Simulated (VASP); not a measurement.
# Bismuth with PBEsol: from relaxation to properties, part 2 of 3

How well does PBEsol reproduce what experiment finds for Bismuth? The cell is relaxed first, and properties follow on it. The start is a cell from a database of measured crystal structures.

VASP 6.6.1, plane waves and PAW; the level of theory is named at each step.

Still holding for the runs below: The k-mesh is coarse for a metal.

So far. Step 2 (Relaxing cell and atoms (PBEsol)): It ends with a largest force of 0.001 eV/Å and a pressure of -0.03 GPa. The volume lies -2.0 % from that of the database's start, which holds the thermal and zero-point expansion of its experiment. Step 3 (Second relaxation): It ends with a largest force of 0.007 eV/Å and a pressure of 0.03 GPa. The relaxed cell has a = 4.514, c = 11.773 Å (conventional setting).

### 4. Single point with fields (PBEsol)

Level of this step: PBEsol; plane waves and PAW (Bi_d) (VASP).

A single point on the relaxed cell gives a clean self-consistent state, with density, ELF and potential written out.

File INCAR:

```
SYSTEM = Bi
PREC = Accurate
ENCUT = 400
EDIFF = 1E-06
NELM = 100
ISMEAR = 1
SIGMA = 0.2
LREAL = .FALSE.
ALGO = Normal
GGA = PS
NBANDS = 21
LORBIT = 11
LWAVE = .FALSE.
LCHARG = .TRUE.
ISIF = 2
LELF = .TRUE.
LVHAR = .TRUE.
```

File POSCAR:

```
Bi
1.0
    2.2569148546      1.3030303989      3.9243476710
   -2.2569148546      1.3030303989      3.9243476710
    0.0000000000     -2.6060607977      3.9243476710
Bi
2
Direct
    0.2349557539      0.2349557539      0.2349557539
    0.7650442461      0.7650442461      0.7650442461
```

File KPOINTS:

```
Automatic mesh
0
Gamma
6 6 6
0 0 0
```

Potentials, in the order of the species: Bi_d (PBE family, release 64).

Launch:

```sh
mpirun -np 2 vasp_std
```

Output:

```text
[banner, memory and clock lines left out]
running    2 mpi-ranks, on    1 nodes
 distrk:  each k-point on    2 cores,    1 groups
 distr:  one band on    1 cores,    2 groups

 POSCAR found type information on POSCAR Bi
 POSCAR found :  1 types and       2 ions
 [... a notice as in an earlier step ...]

 LDA part: xc-table for (Slater+PW92), standard interpolation
|                                                                             |
|           W    W    AA    RRRRR   N    N  II  N    N   GGGG   !!!           |
|           W    W   A  A   R    R  NN   N  II  NN   N  G    G  !!!           |
|           W    W  A    A  R    R  N N  N  II  N N  N  G       !!!           |
|           W WW W  AAAAAA  RRRRR   N  N N  II  N  N N  G  GGG   !            |
|           WW  WW  A    A  R   R   N   NN  II  N   NN  G    G                |
|           W    W  A    A  R    R  N    N  II  N    N   GGGG   !!!           |
|                                                                             |
|     The number of bands has been changed from the values supplied in        |
|     The orbitals not found in the WAVECAR file will be initialized with     |
|     random numbers, which is usually adequate. For correlated               |
|     calculations, however, you should redo the groundstate calculation.     |
|     I found NBANDS = 21. Now, NBANDS = 22.                                  |
|                                                                             |

 POSCAR, INCAR and KPOINTS ok, starting setup
 FFT: planning ... GRIDC
 FFT: planning ... GRID_SOFT
 FFT: planning ... GRID
 WAVECAR not read
 entering main loop
       N       E                     dE             d eps       ncg     rms          rms(c)
DAV:   1     0.285525632330E+03    0.28553E+03   -0.14102E+04  1408   0.140E+03
DAV:   2     0.152046887371E+02   -0.27032E+03   -0.26371E+03  1438   0.398E+02
DAV:   3    -0.784928999978E+01   -0.23054E+02   -0.22845E+02  1696   0.134E+02
DAV:   4    -0.861577233645E+01   -0.76648E+00   -0.76616E+00  1780   0.274E+01
DAV:   5    -0.864214049494E+01   -0.26368E-01   -0.26368E-01  1974   0.445E+00    0.108E+00
DAV:   6    -0.862939372403E+01    0.12747E-01   -0.19316E-02  1884   0.155E+00    0.627E-01
DAV:   7    -0.862428576453E+01    0.51080E-02   -0.13756E-02  1768   0.131E+00    0.117E-01
DAV:   8    -0.862427569136E+01    0.10073E-04   -0.16525E-03  1642   0.467E-01    0.197E-02
DAV:   9    -0.862428722510E+01   -0.11534E-04   -0.69811E-05  2044   0.620E-02    0.108E-02
DAV:  10    -0.862428595244E+01    0.12727E-05   -0.48527E-06  1364   0.203E-02    0.224E-03
DAV:  11    -0.862428613129E+01   -0.17885E-06   -0.47092E-07  1040   0.707E-03
   1 F= -.86242861E+01 E0= -.86241277E+01  d E =-.475408E-03
```

It took 12 s on 2 MPI ranks of AMD EPYC 7R13 (Zen 3), shared host; peak memory 0.24 GiB; 22 s of CPU time.

From OUTCAR (step 4):

```text
  LATTYP: Found a trigonal (rhomboedric) cell.
 ALAT       =     4.7108446721
 COS(alpha) =     0.5409470568

The static configuration has the point symmetry D_3d.

 Found     32 irreducible k-points:

   k-points           NKPTS =     32   k-points in BZ     NKDIM =     32   number of bands    NBANDS=     22

   ENCUT  =  400.0 eV  29.40 Ry    5.42 a.u.   7.68  7.68  7.68*2*pi/ulx,y,z

   NELECT =      30.0000    total number of electrons

 E-fermi :   6.2865

 k-point     1 :       0.0000    0.0000    0.0000
  band No.  band energies     occupation
    ...
     11      -6.8472      2.00000
     12      -1.0705      2.00000
     13       4.8093      2.00000
     14       5.1379      2.00000
     15       5.1379      2.00000
     16       8.9474     -0.00000
     17       9.3611     -0.00000
     18       9.3611     -0.00000
     19      11.9098      0.00000
     20      12.1052      0.00000
    ...

 k-point     2 :       0.1667    0.0000    0.0000
  band No.  band energies     occupation
    ...
     11      -6.5818      2.00000
     12      -1.6718      2.00000
     13       4.9102      2.00000
     14       5.1279      2.00000
     15       5.1737      2.00000
     16       8.2099     -0.00000
     17       8.5871     -0.00000
     18       8.7501     -0.00000
     19      11.3221      0.00000
     20      11.9544      0.00000
    ...

  Total        0.0154227      0.0154227      0.0043163      0.0000000      0.0000000      0.0000000
  in kB        0.3568466      0.3568466      0.0998687      0.0000000      0.0000000      0.0000000
  external PRESSURE =       0.2711873 kB  Pullay stress =       0.0000000 kB

 POSITION                                       TOTAL-FORCE (eV/Angst)
 -----------------------------------------------------------------------------------
      0.00000      0.00000      2.76614         0.000000      0.000000      0.006581
      0.00000      0.00000      9.00690         0.000000     -0.000000     -0.006581
 -----------------------------------------------------------------------------------
    total drift:                                0.000000      0.000000     -0.000000

  FREE ENERGIE OF THE ION-ELECTRON SYSTEM (eV)
  ---------------------------------------------------
  free  energy   TOTEN  =        -8.6242861313 eV

  energy  without entropy=       -8.6238107235  energy(sigma->0) =       -8.62412766

 total charge
# of ion       s       p       d       tot
------------------------------------------
    1        1.525   1.360   9.914  12.799
    2        1.525   1.360   9.914  12.799
--------------------------------------------------
tot          3.050   2.720  19.828  25.598

[... 5 parts as in an earlier step ...]

[... 5 further parts left out ...]
```

This step gave:

```
SCF cycles : 11
bands      : 22
pressure   : 0.02712 GPa
```

Valence electrons inside each PAW sphere by angular momentum. Sphere charges, by row:

```tsv
atom	s (e)	p (e)	d (e)	tot (e)
Bi1	1.525	1.36	9.914	12.8
Bi2	1.525	1.36	9.914	12.8
```

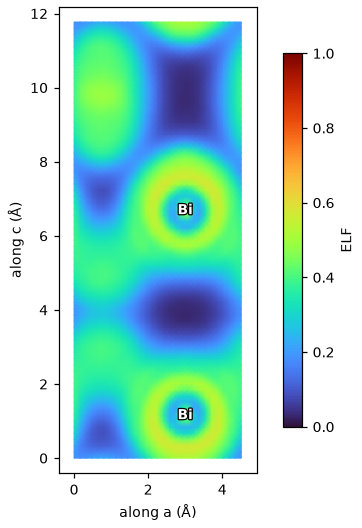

ELF in the ac plane of the conventional cell at fractional y = 0.333, with atoms of Bi within 0.2 Å of it. It is the smooth field of the valence electrons, not physical close to the nuclei.

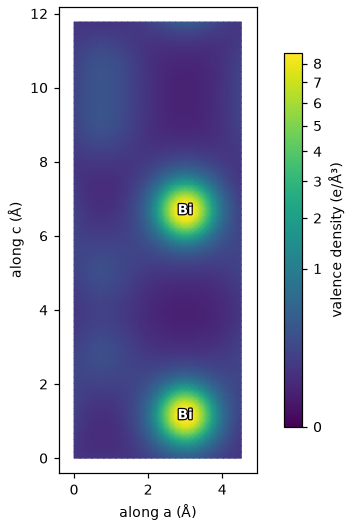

Valence density in the ac plane of the conventional cell at fractional y = 0.333, with atoms of Bi within 0.2 Å of it. It is the smooth field of the valence electrons, not physical close to the nuclei. The colour scale is stretched toward low values.

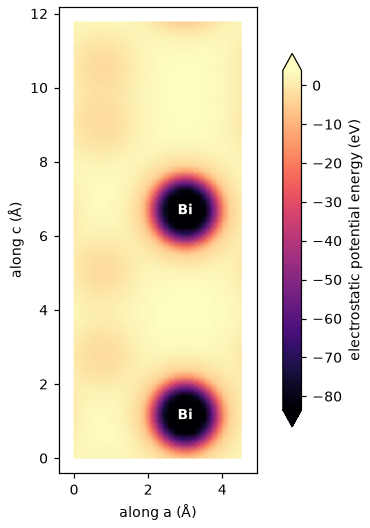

Electrostatic potential energy in the ac plane of the conventional cell at fractional y = 0.333, with atoms of Bi within 0.2 Å of it. With pseudopotentials it is smooth inside the atoms' cores, unlike the true potential.

In this run the pressure is 0.03 GPa, small enough to go on.

### 5. Bands along the symmetry lines (PBEsol)

Levels along the symmetry lines show where the bands peak and cross; KPOINTS_OPT computes them in the converged potential.

File INCAR:

```
SYSTEM = Bi
PREC = Accurate
ENCUT = 400
EDIFF = 1E-06
NELM = 100
ISMEAR = 1
SIGMA = 0.2
LREAL = .FALSE.
ALGO = Normal
GGA = PS
NBANDS = 27
LORBIT = 11
LWAVE = .FALSE.
LCHARG = .FALSE.
KPAR = 2
```

POSCAR is that of step 4.

KPOINTS is that of step 4.

File KPOINTS_OPT:

```
Line mode
16
Line-mode
Reciprocal
  0.00000000   0.00000000   0.00000000 GAMMA
  0.50000000   0.00000000   0.00000000 L

  0.50000000   0.00000000   0.00000000 L
  0.50000000   0.24016591  -0.24016591 B1

  0.75983409   0.50000000   0.24016591 B
  0.50000000   0.50000000   0.50000000 Z

  0.50000000   0.50000000   0.50000000 Z
  0.00000000   0.00000000   0.00000000 GAMMA

  0.00000000   0.00000000   0.00000000 GAMMA
  0.37008296   0.00000000  -0.37008296 X

  0.62991704   0.37008296   0.00000000 Q
  0.50000000   0.50000000   0.00000000 F

  0.50000000   0.50000000   0.00000000 F
  0.62991704   0.62991704   0.24016591 P1

  0.62991704   0.62991704   0.24016591 P1
  0.50000000   0.50000000   0.50000000 Z

  0.50000000   0.00000000   0.00000000 L
  0.75983409   0.37008296   0.37008296 P
```

Launch:

```sh
mpirun -np 2 vasp_std
```

Output:

```text
[... set-up lines as in an earlier step ...]
 entering main loop
       N       E                     dE             d eps       ncg     rms          rms(c)
DAV:   1     0.296352267028E+03    0.29635E+03   -0.13472E+04  1739   0.114E+03
DAV:   2     0.197109359469E+02   -0.27664E+03   -0.26612E+03  1777   0.345E+02
DAV:   3    -0.766781870352E+01   -0.27379E+02   -0.27091E+02  2003   0.120E+02
DAV:   4    -0.861062321670E+01   -0.94280E+00   -0.94191E+00  2242   0.245E+01
DAV:   5    -0.864222645762E+01   -0.31603E-01   -0.31601E-01  2411   0.395E+00    0.108E+00
DAV:   6    -0.862934923865E+01    0.12877E-01   -0.17886E-02  2358   0.131E+00    0.626E-01
DAV:   7    -0.862427389567E+01    0.50753E-02   -0.11059E-02  2299   0.103E+00    0.120E-01
DAV:   8    -0.862427432514E+01   -0.42947E-06   -0.14310E-03  2112   0.360E-01    0.215E-02
DAV:   9    -0.862428740644E+01   -0.13081E-04   -0.71878E-05  2486   0.535E-02    0.910E-03
DAV:  10    -0.862428598137E+01    0.14251E-05   -0.48528E-06  2066   0.208E-02    0.258E-03
DAV:  11    -0.862428607081E+01   -0.89442E-07   -0.33387E-07  1281   0.512E-03
   1 F= -.86242861E+01 E0= -.86241276E+01  d E =-.475425E-03
 Start KPOINTS_OPT (optional k-point list driver)
k-point batch [1-32\144]
       N       E                     dE             ncg
DAV:   1    -0.254958723066E+03   -0.18371E+05     1755
DAV:   2    -0.916183608286E+04   -0.89069E+04     1811
DAV:   3    -0.100348422595E+05   -0.87301E+03     2040
DAV:   4    -0.100647171435E+05   -0.29875E+02     2159
DAV:   5    -0.100658188831E+05   -0.11017E+01     2393
DAV:   6    -0.100658386311E+05   -0.19748E-01     2318
DAV:   7    -0.100658391872E+05   -0.55602E-03     2444
DAV:   8    -0.100658391944E+05   -0.72168E-05     1848
DAV:   9    -0.100658391948E+05   -0.40593E-06     1159
[...]
k-point batch [129-144\144]
       N       E                     dE             ncg
DAV:   1     0.110975735026E+05   -0.12504E+05      873
DAV:   2     0.666339080044E+04   -0.44342E+04      888
DAV:   3     0.622686883598E+04   -0.43652E+03     1041
DAV:   4     0.621203185296E+04   -0.14837E+02     1112
DAV:   5     0.621145943689E+04   -0.57242E+00     1244
DAV:   6     0.621144968289E+04   -0.97540E-02     1194
DAV:   7     0.621144947760E+04   -0.20529E-03     1235
DAV:   8     0.621144947460E+04   -0.30023E-05      906
DAV:   9     0.621144947437E+04   -0.23530E-06      676
```

Run time: 59 s. Hardware: 2 MPI ranks; peak memory 0.35 GiB; 1.9 min of CPU time.

Parts of OUTCAR (step 5):

```text
   k-points           NKPTS =     32   k-points in BZ     NKDIM =     32   number of bands    NBANDS=     27

   NELECT =      30.0000    total number of electrons

 E-fermi :   6.2864

 k-point     2 :       0.1667    0.0000    0.0000
  band No.  band energies     occupation
    ...
     11      -6.5818      2.00000
     12      -1.6719      2.00000
     13       4.9102      2.00000
     14       5.1279      2.00000
     15       5.1737      2.00000
     16       8.2099     -0.00000
     17       8.5871     -0.00000
     18       8.7501     -0.00000
     19      11.3221      0.00000
     20      11.9544      0.00000
    ...

  Total        0.0169530      0.0169530      0.0058415      0.0000000      0.0000000      0.0000000
  in kB        0.3922560      0.3922560      0.1351594      0.0000000      0.0000000      0.0000000
  external PRESSURE =       0.3065571 kB  Pullay stress =       0.0000000 kB

 POSITION                                       TOTAL-FORCE (eV/Angst)
 -----------------------------------------------------------------------------------
      0.00000      0.00000      2.76614         0.000000      0.000000      0.006529
      0.00000      0.00000      9.00690         0.000000     -0.000000     -0.006529
 -----------------------------------------------------------------------------------
    total drift:                                0.000000      0.000000     -0.000000

  FREE ENERGIE OF THE ION-ELECTRON SYSTEM (eV)
  ---------------------------------------------------
  free  energy   TOTEN  =        -8.6242860708 eV

  energy  without entropy=       -8.6238106463  energy(sigma->0) =       -8.62412760

[... 13 parts as in an earlier step ...]

[... 3 further parts left out ...]
```

Spin-orbit coupling is off here; with elements this heavy it splits and shifts levels by tenths of an eV or more.

Numbers from this step:

* bands: 27
* Fermi energy: 6.286 eV
* pressure: 0.03066 GPa

The electronic bands at the labelled points (eV, zero at the Fermi level; # counts the bands kept):

```tsv
point	#1	#2	#3	#4	#5	#6	#7	#8
Γ	-7.36	-1.48	-1.15	-1.15	2.66	3.07	3.07	5.62
L	-10.53	-1.25	-1.07	-0.21	-0.21	0.51	1.01	7.56
B1	-10.19	-4.12	-4.03	-0.32	0.81	5.10	5.11	6.16
jump to B	-10.19	-4.12	-4.03	-0.32	0.81	5.10	5.11	6.16
Z	-9.97	-0.83	-0.50	-0.50	0.71	0.71	0.77	7.11
Γ	-7.36	-1.48	-1.15	-1.15	2.66	3.07	3.07	5.62
X	-10.20	-4.41	-2.47	-2.47	3.07	3.20	4.74	6.10
jump to Q	-10.20	-4.41	-2.47	-2.47	3.07	3.20	4.74	6.10
F	-9.39	-4.75	-3.05	-2.89	2.40	5.08	5.52	6.98
P1	-9.91	-4.48	-2.43	-2.39	2.90	3.61	4.61	6.14
Z	-9.97	-0.83	-0.50	-0.50	0.71	0.71	0.77	7.11
jump to L	-10.53	-1.25	-1.07	-0.21	-0.21	0.51	1.01	7.56
P	-9.91	-4.48	-2.43	-2.39	2.90	3.61	4.61	6.14
```

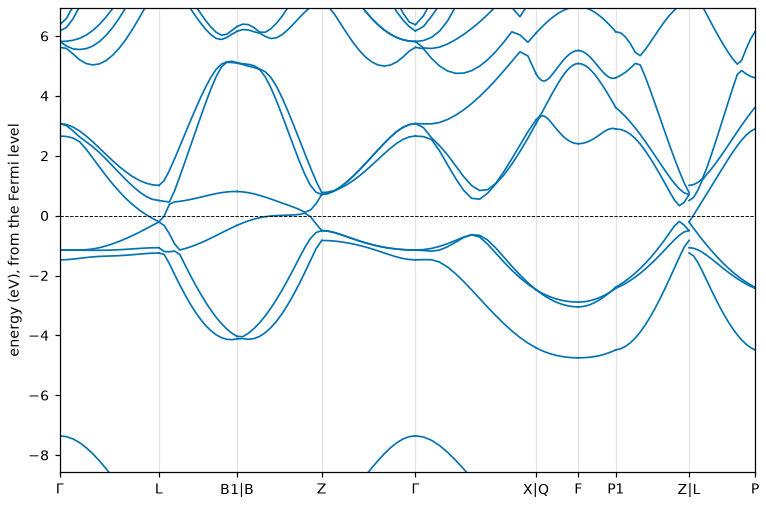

Electronic bands along the path.

There is no gap at this level.

### 6. Density of states (PBEsol)

A density of states needs more k-points than a total energy; ISMEAR = -5 takes tetrahedra, and LORBIT projects the states on the PAW spheres. The mesh is finer than in the run before.

Edit INCAR of step 5 so:

```diff
@@ -5,3 +5,3 @@
 NELM = 100
-ISMEAR = 1
+ISMEAR = -5
 SIGMA = 0.2
@@ -15 +15,2 @@
 KPAR = 2
+NEDOS = 2001
```

POSCAR is that of step 5.

File KPOINTS:

```
Automatic mesh
0
Gamma
9 9 9
0 0 0
```

Launch:

```sh
mpirun -np 2 vasp_std
```

Output:

```text
[... set-up lines as in an earlier step ...]
 entering main loop
       N       E                     dE             d eps       ncg     rms          rms(c)
DAV:   1     0.297376921386E+03    0.29738E+03   -0.13546E+04  4634   0.113E+03
DAV:   2     0.191663262985E+02   -0.27821E+03   -0.26845E+03  4719   0.346E+02
DAV:   3    -0.768095600309E+01   -0.26847E+02   -0.26598E+02  5436   0.119E+02
DAV:   4    -0.859279404554E+01   -0.91184E+00   -0.91108E+00  5792   0.241E+01
DAV:   5    -0.862693489726E+01   -0.34141E-01   -0.34136E-01  6537   0.409E+00    0.109E+00
DAV:   6    -0.861474299802E+01    0.12192E-01   -0.18120E-02  6185   0.131E+00    0.631E-01
DAV:   7    -0.860985486125E+01    0.48881E-02   -0.10673E-02  6153   0.102E+00    0.118E-01
DAV:   8    -0.860985846557E+01   -0.36043E-05   -0.13019E-03  5598   0.350E-01    0.214E-02
DAV:   9    -0.860987121679E+01   -0.12751E-04   -0.66009E-05  6587   0.518E-02    0.810E-03
DAV:  10    -0.860986873987E+01    0.24769E-05   -0.45701E-06  5477   0.209E-02    0.178E-03
DAV:  11    -0.860986872586E+01    0.14007E-07   -0.26017E-07  3037   0.424E-03
   1 F= -.86098687E+01 E0= -.86098687E+01  d E =0.000000E+00
 -----------------------------------------------------------------------------
|                                                                             |
|           W    W    AA    RRRRR   N    N  II  N    N   GGGG   !!!           |
|           W    W   A  A   R    R  NN   N  II  NN   N  G    G  !!!           |
|           W    W  A    A  R    R  N N  N  II  N N  N  G       !!!           |
|           W WW W  AAAAAA  RRRRR   N  N N  II  N  N N  G  GGG   !            |
|           WW  WW  A    A  R   R   N   NN  II  N   NN  G    G                |
|           W    W  A    A  R    R  N    N  II  N    N   GGGG   !!!           |
|                                                                             |
|     Tetrahedron method does not include variations of the Fermi             |
|     occupations, so forces and stress will be inaccurate. We suggest        |
|     using a different smearing scheme ISMEAR = 1 or 2 for metals in         |
|     relaxations.                                                            |
|                                                                             |
 -----------------------------------------------------------------------------
```

The job ended after 38 s (2 MPI ranks; peak memory 0.39 GiB; 74 s of CPU time).

OUTCAR, selected parts (step 6):

```text
   k-points           NKPTS =     85   k-points in BZ     NKDIM =     85   number of bands    NBANDS=     27

   NELECT =      30.0000    total number of electrons

 E-fermi :   6.2895

 k-point     1 :       0.0000    0.0000    0.0000
  band No.  band energies     occupation
    ...
     11      -6.8478      2.00000
     12      -1.0681      2.00000
     13       4.8122      2.00000
     14       5.1373      2.00000
     15       5.1373      2.00000
     16       8.9416      0.00000
     17       9.3603      0.00000
     18       9.3603      0.00000
     19      11.9174      0.00000
     20      12.1069      0.00000
    ...

  Total        0.0598471      0.0598471     -0.0466517      0.0000000     -0.0000000      0.0000000
  in kB        1.3847308      1.3847308     -1.0794186      0.0000000     -0.0000000      0.0000000
  external PRESSURE =       0.5633476 kB  Pullay stress =       0.0000000 kB

 POSITION                                       TOTAL-FORCE (eV/Angst)
 -----------------------------------------------------------------------------------
      0.00000      0.00000      2.76614         0.000000      0.000000      0.105747
      0.00000      0.00000      9.00690         0.000000     -0.000000     -0.105747
 -----------------------------------------------------------------------------------
    total drift:                                0.000000      0.000000     -0.000000

  FREE ENERGIE OF THE ION-ELECTRON SYSTEM (eV)
  ---------------------------------------------------
  free  energy   TOTEN  =        -8.6098687259 eV

  energy  without entropy=       -8.6098687259  energy(sigma->0) =       -8.60986873

[... 6 parts as in an earlier step ...]

[... 10 further parts left out ...]
```

On this mesh force components of up to 0.11 eV/Å appear, so the relaxed positions are not converged with the sampling. With tetrahedra the forces and stress of a metal are not exact derivatives of the energy.

Numbers from this step:

| Quantity | Value |
| --- | --- |
| irreducible k-points | 85 |
| free energy (TOTEN) | -8.610 eV |
| Fermi energy | 6.290 eV |
| pressure | 0.05633 GPa |
| DOS at the Fermi level | 8.58e-4 states/eV/cell |

The density of states has structure finer than the step of the table below, so its rows give means over 1 eV, whole bins alone (the curve runs from -12.0 to 6.31 eV). Peaks (eV: height): total -11.2: 1.98, 1.0: 1.91, 2.6: 2.04, 5.0: 2.02; Bi p -1.2: 0.888, 1.0: 0.801, 2.6: 0.781, 3.9: 0.726; Bi s -11.2: 1.39, -9.9: 1.30; Bi d 2.6: 0.116, 3.9: 0.0828, 5.0: 0.143, 5.8: 0.154.

States under -12.0 eV and over 6.3 eV are left out. The density of states by energy, zero at the Fermi level; means over each step; values in states/eV/cell:

```tsv
energy (eV)	total	Bi p	Bi s	Bi d
-11	0.969	0.0179	0.681	0.00588
-10	1.20	0.0282	0.882	0.00693
-9	0.618	0.0150	0.477	0.00278
-8	0.166	0.00347	0.138	1.9e-4
-7	0.00181	7.8e-6	0.00159	0
-6	0	0	0	0
-5	0.0569	0.0215	7.1e-4	1.3e-4
-4	0.813	0.322	0.0106	0.00546
-3	1.48	0.630	0.0271	0.0148
-2	1.72	0.776	0.0487	0.0233
-1	1.70	0.791	0.0726	0.0298
0	0.246	0.108	0.0171	0.00469
1	1.35	0.570	0.0854	0.0390
2	1.28	0.573	0.0489	0.0474
3	1.40	0.616	0.0271	0.0660
4	1.26	0.573	0.0220	0.0624
5	1.63	0.521	0.0170	0.110
```

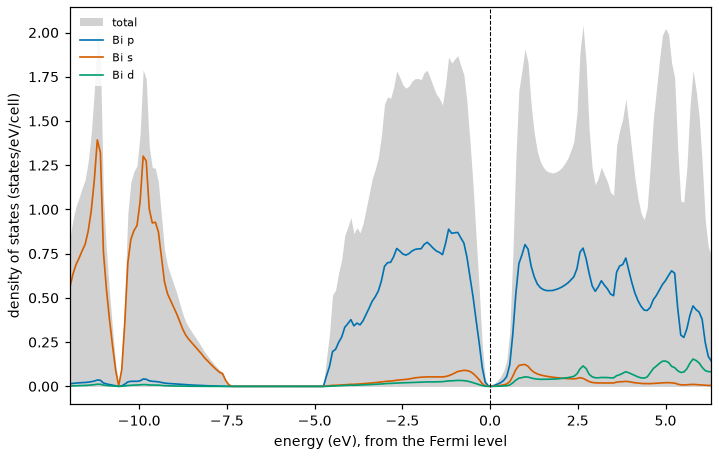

Density of states, plotted against energy.

Force by atom:

```tsv
atom	x (eV/Å)	y (eV/Å)	z (eV/Å)	size
Bi1	0.000	0.000	0.106	0.106
Bi2	0.000	0.000	-0.106	0.106
```

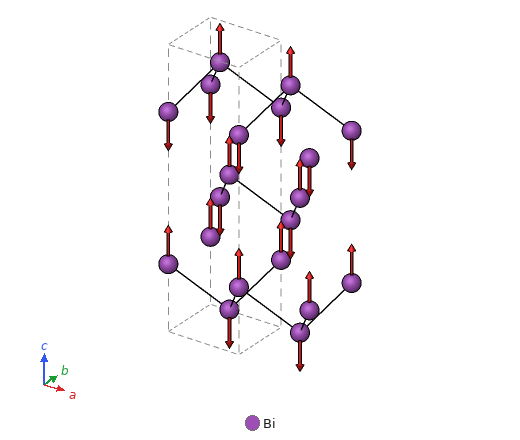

Force as arrows, the longest 0.106 eV/Å. Bonds to atoms that aren't drawn are left out. 2×1×1 conventional cells are drawn. Some periodic images of atoms are drawn too.

The finer mesh and the other smearing move the Fermi level by +0.00 eV from the 6×6×6 run, a small shift, which tests the Fermi level alone. Of the states within 0.3 eV of the Fermi level, the largest shares in the PAW spheres are Bi p 43 % and Bi s 7 %. The rest lies in smaller channels or between the spheres.

(Part 2 of 3 ends here.)

[Lines on the potential files, build, host, timing and source positions are cut from VASP's logs without a mark.]

[Logs are printed without paths, hosts, clocks, repeated set-up lines and the standing remarks that a program may print on its own settings, such as how far it seeks lower states.]

[Hosts, paths, dates, database ids (printed as entryN), source tags and the programs' standing remarks are cut or masked in the printed files.]

[A measured line is paired with the nearest computed mode of its activity, which favours agreement.]

[In band tables of VASP the shares of atoms and orbitals are scaled to a sum of 1 inside the atoms' spheres.]
